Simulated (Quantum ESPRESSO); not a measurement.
# MgCo3C: which magnetic order is lowest, part 2 of 2

A self-consistent run ends on one state, which hangs on the start. Several orders of MgCo3C are started in Quantum ESPRESSO and their energies compared.

Quantum ESPRESSO 7.5; PBE; plane waves with GBRV 1.5 PBE potentials, no spin-orbit coupling.

So far, absolute magnetization (μB): step 2 (run 1, typed as ferro +++) 1.36.

**3. Run 2, typed as ferri ++−**

Input file pw.in:

```
&CONTROL
  calculation = 'scf'
  prefix = 'pwscf'
  outdir = './tmp'
  pseudo_dir = './pseudo'
  disk_io = 'nowf'
/
&SYSTEM
  ibrav = 0
  celldm(1) = 8
  nat = 5
  ntyp = 4
  ecutwfc = 40
  ecutrho = 280
  nbnd = 44
  occupations = 'smearing'
  smearing = 'fd'
  degauss = 0.00367493
  nspin = 2
  starting_magnetization(1) = 0
  starting_magnetization(2) = 0.1176
  starting_magnetization(3) = -0.1176
  starting_magnetization(4) = 0
/
&ELECTRONS
  conv_thr = 1d-08
  electron_maxstep = 150
  mixing_beta = 0.3
/
ATOMIC_SPECIES
Mg     24.3050 mg_pbe_v1.4.uspp.F.UPF
Co1    58.9332 co_pbe_v1.2.uspp.F.UPF
Co2    58.9332 co_pbe_v1.2.uspp.F.UPF
C      12.0110 c_pbe_v1.2.uspp.F.UPF
CELL_PARAMETERS alat
   0.8887359027564    0.0000000000000    0.0000000000000
   0.0000000000000    0.8887359027564    0.0000000000000
   0.0000000000000    0.0000000000000    0.8887359027564
ATOMIC_POSITIONS crystal
Mg      0.0000000000    0.0000000000    0.0000000000
Co1     0.0000000000    0.5000000000    0.5000000000
Co1     0.5000000000    0.0000000000    0.5000000000
Co2     0.5000000000    0.5000000000    0.0000000000
C       0.5000000000    0.5000000000    0.5000000000
K_POINTS automatic
8 8 8 0 0 0
```

On the command line:

```
$ OMP_NUM_THREADS=1 mpirun -n 2 pw.x -nk 2 -in pw.in > pw.out
```

The log of the run:

```text
[banner, memory and clock lines left out]
Program PWSCF v.7.5 starts

     Message from routine setup:
     using ibrav=0 with symmetry is DISCOURAGED, use correct ibrav instead

     bravais-lattice index     =            0
     lattice parameter (alat)  =       8.0000  a.u.
     unit-cell volume          =     359.4083 (a.u.)^3
     number of atoms/cell      =            5
     number of atomic types    =            4
     number of electrons       =        65.00
     number of Kohn-Sham states=           44
     kinetic-energy cutoff     =      40.0000  Ry
     charge density cutoff     =     280.0000  Ry
     scf convergence threshold =      1.0E-08
     mixing beta               =       0.3000
     number of iterations used =            8  plain     mixing
     Exchange-correlation= SLA  PW   PBE  PBE
                           (   1   4   3   4   0   0   0)

     celldm(1)=   8.000000  celldm(2)=   0.000000  celldm(3)=   0.000000
     celldm(4)=   0.000000  celldm(5)=   0.000000  celldm(6)=   0.000000

     crystal axes: (cart. coord. in units of alat)
               a(1) = (   0.888736   0.000000   0.000000 )
               a(2) = (   0.000000   0.888736   0.000000 )
               a(3) = (   0.000000   0.000000   0.888736 )

     reciprocal axes: (cart. coord. in units 2 pi/alat)
               b(1) = (  1.125194  0.000000  0.000000 )
               b(2) = (  0.000000  1.125194  0.000000 )
               b(3) = (  0.000000  0.000000  1.125194 )

     PseudoPot. # 1 for Mg read from file:
     mg_pbe_v1.4.uspp.F.UPF
     Pseudo is Ultrasoft, Zval = 10.0

     PseudoPot. # 2 for Co read from file:
     co_pbe_v1.2.uspp.F.UPF
     Pseudo is Ultrasoft + core correction, Zval = 17.0

     PseudoPot. # 3 for Co read from file:
     co_pbe_v1.2.uspp.F.UPF
     Pseudo is Ultrasoft + core correction, Zval = 17.0

     PseudoPot. # 4 for C  read from file:
     c_pbe_v1.2.uspp.F.UPF
     Pseudo is Ultrasoft + core correction, Zval =  4.0

     atomic species   valence    mass     pseudopotential
     Mg               10.00    24.30500     Mg( 1.00)
     Co1              17.00    58.93320     Co( 1.00)
     Co2              17.00    58.93320     Co( 1.00)
     C                 4.00    12.01100     C ( 1.00)

     Starting magnetic structure
     atomic species   magnetization
     Mg              0.000
     Co1             0.118
     Co2            -0.118
     C               0.000

     16 Sym. Ops., with inversion, found

   Cartesian axes

     site n.     atom                  positions (alat units)
         1        Mg     tau(   1) = (   0.0000000   0.0000000   0.0000000  )
         2        Co1    tau(   2) = (   0.0000000   0.4443680   0.4443680  )
         3        Co1    tau(   3) = (   0.4443680   0.0000000   0.4443680  )
         4        Co2    tau(   4) = (   0.4443680   0.4443680   0.0000000  )
         5        C      tau(   5) = (   0.4443680   0.4443680   0.4443680  )

     number of k points=    75  Fermi-Dirac smearing, width (Ry)=  0.0037
                       cart. coord. in units 2pi/alat
        k(    1) = (   0.0000000   0.0000000   0.0000000), wk =   0.0019531
        k(    2) = (   0.0000000   0.0000000   0.1406492), wk =   0.0039062
        k(    3) = (   0.0000000   0.0000000   0.2812984), wk =   0.0039062
        k(    4) = (   0.0000000   0.0000000   0.4219476), wk =   0.0039062
        k(    5) = (   0.0000000   0.0000000  -0.5625968), wk =   0.0019531
        [... 70 further k-points ...]

     Dense  grid:    28425 G-vectors     FFT dimensions: (  40,  40,  40)

     Smooth grid:    12197 G-vectors     FFT dimensions: (  30,  30,  30)

     Check: negative core charge=   -0.000040
     Generating pointlists ...
     new r_m :   0.2592 (alat units)  2.0738 (a.u.) for type    1
     new r_m :   0.1833 (alat units)  1.4664 (a.u.) for type    2
     new r_m :   0.1833 (alat units)  1.4664 (a.u.) for type    3
     new r_m :   0.1833 (alat units)  1.4664 (a.u.) for type    4

     Initial potential from superposition of free atoms

     starting charge      61.6997, renormalised to      65.0000
     Starting wfcs are   48 randomized atomic wfcs

     Self-consistent Calculation

     iteration #  1     ecut=    40.00 Ry     beta= 0.30
     Davidson diagonalization with overlap
     ethr =  1.00E-02,  avg # of iterations =  4.1

     total energy              =   -1022.88143557 Ry
     estimated scf accuracy    <      32.01719357 Ry

     total magnetization       =     1.00 Bohr mag/cell
     absolute magnetization    =     3.41 Bohr mag/cell

     iteration #  2     ecut=    40.00 Ry     beta= 0.30
     Davidson diagonalization with overlap
     ethr =  1.00E-02,  avg # of iterations =  3.0

     total energy              =   -1029.99659159 Ry
     estimated scf accuracy    <      18.33489676 Ry

     total magnetization       =     0.18 Bohr mag/cell
     absolute magnetization    =     0.73 Bohr mag/cell

     [... further iterations left out ...]

     iteration # 18     ecut=    40.00 Ry     beta= 0.30
     Davidson diagonalization with overlap
     ethr =  3.71E-10,  avg # of iterations =  2.0

     total energy              =   -1032.29611023 Ry
     estimated scf accuracy    <       0.00000029 Ry

     total magnetization       =     1.02 Bohr mag/cell
     absolute magnetization    =     1.36 Bohr mag/cell

     iteration # 19     ecut=    40.00 Ry     beta= 0.30
     Davidson diagonalization with overlap
     ethr =  3.71E-10,  avg # of iterations =  1.0

     Magnetic moment per site  (integrated on atomic sphere of radius R)
     atom   1 (R=0.259)  charge=  8.7711  magn= -0.0252
     atom   2 (R=0.183)  charge= 14.1186  magn=  0.3768
     atom   3 (R=0.183)  charge= 14.1186  magn=  0.3768
     atom   4 (R=0.183)  charge= 14.1185  magn=  0.3770
     atom   5 (R=0.183)  charge=  2.8879  magn= -0.0394

     End of self-consistent calculation

     Number of k-points >= 100: set verbosity='high' to print the bands.

     the Fermi energy is    14.9405 ev

!    total energy              =   -1032.29611028 Ry
     estimated scf accuracy    <          7.2E-09 Ry
     smearing contrib. (-TS)   =      -0.00175072 Ry
     internal energy E=F+TS    =   -1032.29435956 Ry

     The total energy is F=E-TS. E is the sum of the following terms:
     one-electron contribution =    -625.65835250 Ry
     hartree contribution      =     344.52365297 Ry
     xc contribution           =    -118.71320373 Ry
     ewald contribution        =    -632.44645629 Ry

     total magnetization       =     1.02 Bohr mag/cell
     absolute magnetization    =     1.36 Bohr mag/cell

     convergence has been achieved in  19 iterations
```

Elapsed: 2.2 min, on 2 MPI ranks of Arm Neoverse V2, shared host; peak memory 0.41 GiB.

Spin moment in the atom's sphere by atom:

```
atom  spin moment in the atom's sphere (μB)
 Mg1                                 -0.025
 Co2                                  0.377
 Co3                                  0.377
 Co4                                  0.377
  C5                                 -0.039
```

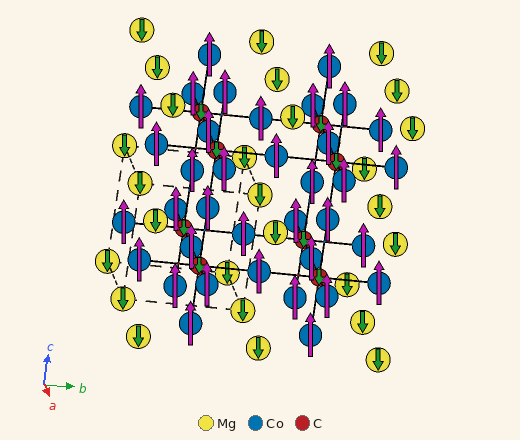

Spin moment in the atom's sphere as arrows, the longest 0.377 μB. Up and down stand for the sign. Arrows give size and sign along the axis of quantisation, drawn up and down the page. Each arrow also spans its atom, so small moments look longer than they are. The two directions have two colours. 2×2×2 cells are drawn. Some periodic images of atoms are drawn too.

Read from the output:

```yaml
smearing_term_ts: 0.02382 eV
magnetization: 1.022 μB
absolute_magnetization: 1.363 μB
final_state: ferromagnetic
```

The typed signs were not kept.

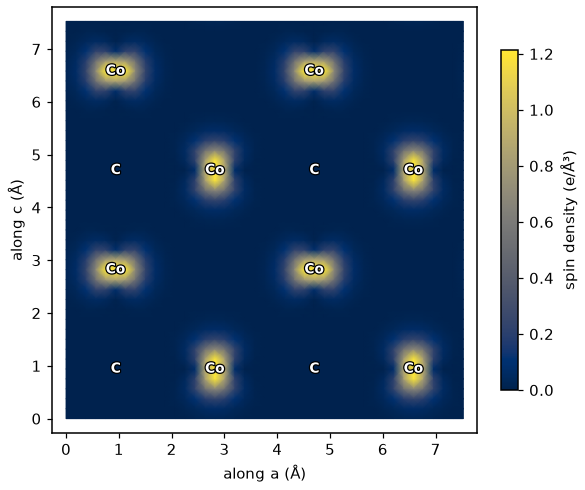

Spin density in the ac plane at fractional y = 0.500, with atoms of Co and C within 0.2 Å of it. The map starts off the cell's origin, so that atoms lie inside it.

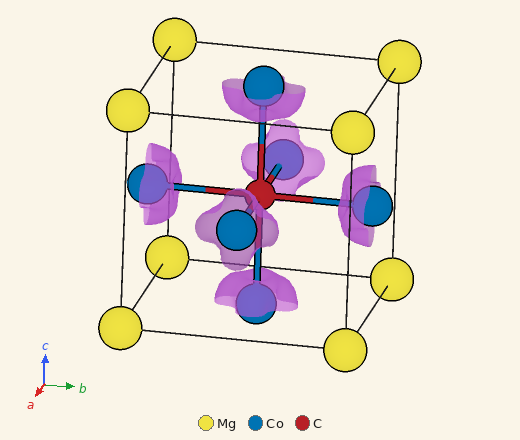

Surface of spin density = 0.1 e/Å³, which holds about 70 % of the integral of its size.

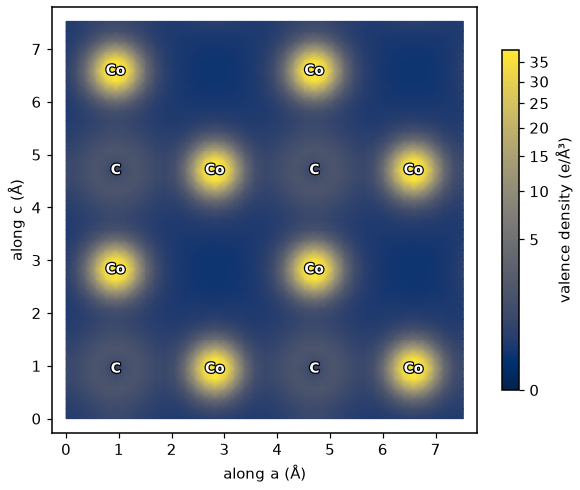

Valence density in the ac plane at fractional y = 0.500, with atoms of Co and C within 0.2 Å of it. It is the smooth field of the valence electrons, not physical close to the nuclei. The map starts off the cell's origin, so that atoms lie inside it. The colour scale is stretched toward low values.

**4. Run 3, typed as no spin polarisation**

Input file pw.in:

```
&CONTROL
  calculation = 'scf'
  prefix = 'pwscf'
  outdir = './tmp'
  pseudo_dir = './pseudo'
  disk_io = 'nowf'
/
&SYSTEM
  ibrav = 0
  celldm(1) = 8
  nat = 5
  ntyp = 3
  ecutwfc = 40
  ecutrho = 280
  nbnd = 43
  occupations = 'smearing'
  smearing = 'fd'
  degauss = 0.00367493
/
&ELECTRONS
  conv_thr = 1d-08
  electron_maxstep = 150
  mixing_beta = 0.3
/
ATOMIC_SPECIES
Mg     24.3050 mg_pbe_v1.4.uspp.F.UPF
Co     58.9332 co_pbe_v1.2.uspp.F.UPF
C      12.0110 c_pbe_v1.2.uspp.F.UPF
CELL_PARAMETERS alat
   0.8887359027564    0.0000000000000    0.0000000000000
   0.0000000000000    0.8887359027564    0.0000000000000
   0.0000000000000    0.0000000000000    0.8887359027564
ATOMIC_POSITIONS crystal
Mg      0.0000000000    0.0000000000    0.0000000000
Co      0.0000000000    0.5000000000    0.5000000000
Co      0.5000000000    0.0000000000    0.5000000000
Co      0.5000000000    0.5000000000    0.0000000000
C       0.5000000000    0.5000000000    0.5000000000
K_POINTS automatic
8 8 8 0 0 0
```

The log of the run:

```text
     [... lines left out ...]
Program PWSCF v.7.5 starts
     [... lines left out ...]
     number of atoms/cell      =            5
     [... lines left out ...]
     number of electrons       =        65.00
     number of Kohn-Sham states=           43
     kinetic-energy cutoff     =      40.0000  Ry
     charge density cutoff     =     280.0000  Ry
     scf convergence threshold =      1.0E-08
     [... lines left out ...]
     48 Sym. Ops., with inversion, found
     [... lines left out ...]
     number of k points=    35  Fermi-Dirac smearing, width (Ry)=  0.0037
     [... lines left out ...]
     iteration # 12     ecut=    40.00 Ry     beta= 0.30
     [... lines left out ...]
     the Fermi energy is    14.8837 ev
!    total energy              =   -1032.29414269 Ry
     estimated scf accuracy    <          5.4E-09 Ry
     smearing contrib. (-TS)   =      -0.00325256 Ry
     [... lines left out ...]
     convergence has been achieved in  12 iterations
```

The job ended after 23 s (2 MPI ranks; peak memory 0.25 GiB).

Numbers from this step:

| Property | Result |
| --- | --- |
| smearing term TS | 0.04425 eV |
| final state | non-magnetic (no spin polarisation) |

**5. Energies of the orders**

An order is kept where moments of 0.15 μB or more survive with the typed signs; meshes match where a doubled cell samples the same k points as the first cell.

Orders:

```
               start    final state  typed order kept  energy over the lowest (meV a seeded atom)  largest site moment (μB)  net moment (μB a cell of the first run)  mesh matched  CPU time (s)
           ferro +++  ferromagnetic               yes                                           0                    0.3767                                    1.022           yes         116.6
           ferri ++-  ferromagnetic                no                                           0                     0.377                                    1.022           yes         260.9
no spin polarisation   non-magnetic                 -                                       8.924                         0                                        0           yes         45.14
```

**6. Results**

```yaml
lowest_state_found: ferromagnetic (from ferro +++ and ferri ++-)
largest_site_moment: 0.377 μB
state_without_moments: 8.92 meV a seeded atom higher
```

At this level spin polarisation gains little. 1 start left the typed signs, so such an energy belongs to the state reached, not the one typed. This is the lowest of 3 collinear or spinless starts, no proof of the ground state.

[Logs and program files are shortened in this print: banners, set-up blocks, solver, clock and traceback lines can be left out without a mark of their own.]

[Logs are printed without paths, hosts, clocks, repeated set-up lines and the standing remarks that a program may print on its own settings, such as how far it seeks lower states.]

[Hosts, paths, dates, database ids (printed as entryN), source tags and the programs' standing remarks are cut or masked in the printed files.]

[Where a cell is said to come from a database of computed structures, the database is the Materials Project.]
